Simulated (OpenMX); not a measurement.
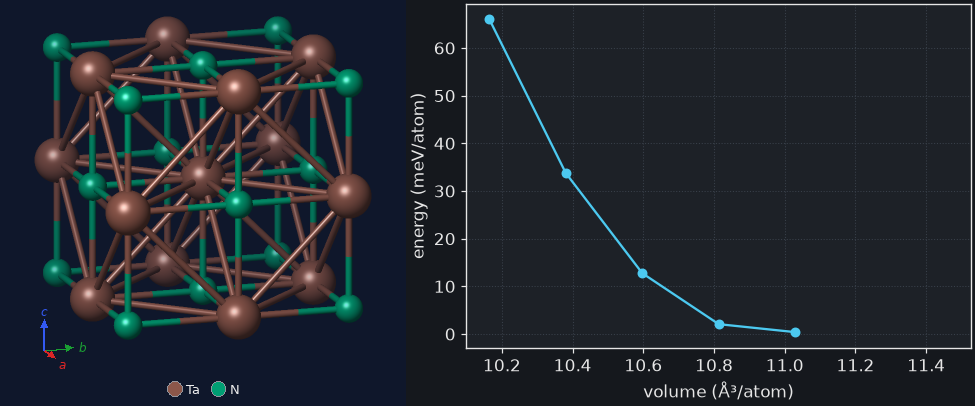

The picture above shows the energy against volume for TaN, space group Fm-3m (No. 225). The conventional cell is drawn beside the plot.

The given structure:
```cif
data_structure
_symmetry_space_group_name_H-M 'P 1'
_symmetry_Int_Tables_number 1
_cell_length_a 3.1273
_cell_length_b 3.1273
_cell_length_c 3.1273
_cell_angle_alpha 60.000
_cell_angle_beta 60.000
_cell_angle_gamma 60.000
_cell_volume 21.63
loop_
_atom_site_label
_atom_site_type_symbol
_atom_site_fract_x
_atom_site_fract_y
_atom_site_fract_z
_atom_site_occupancy
Ta1 Ta 0.50000 0.50000 0.50000 1
N1 N 0.00000 0.00000 0.00000 1
```

Computed with OpenMX 3.8.5: DFT in numerical atomic orbitals with pseudopotentials, no spin polarisation; energies at scaled volumes of the given cell, shape and fractions fixed, counted from the fit's minimum, third-order Birch-Murnaghan fit. Level: PBE.

- k mesh: 11×11×11
- occupations: Fermi–Dirac
- smearing width: 0.05 eV
- potentials: OpenMX 2013 PBE set
- program settings: basis quick, basis files Ta Ta7.0-s3p2d2, basis files N N6.0-s2p2, grid cutoff 5442.28 eV, grid points 30-30-30

The points at volume 11.25 Å³/atom and 11.46 Å³/atom are left out of the plot. What values does the calculation give there?

```csv
volume (Å³/atom),energy (meV/atom)
11.25,6.58
11.46,19.78
```

Run times: 7 of the runs behind this (PBE single point; inputs of 2 atoms) needed 74 to 82 s of wall time each (median 78 s), on one thread of Arm Neoverse V1. Launch command: `openmx TaN.dat -nt 1 > TaN.std`. The hosts were shared with other jobs, which can slow a run.
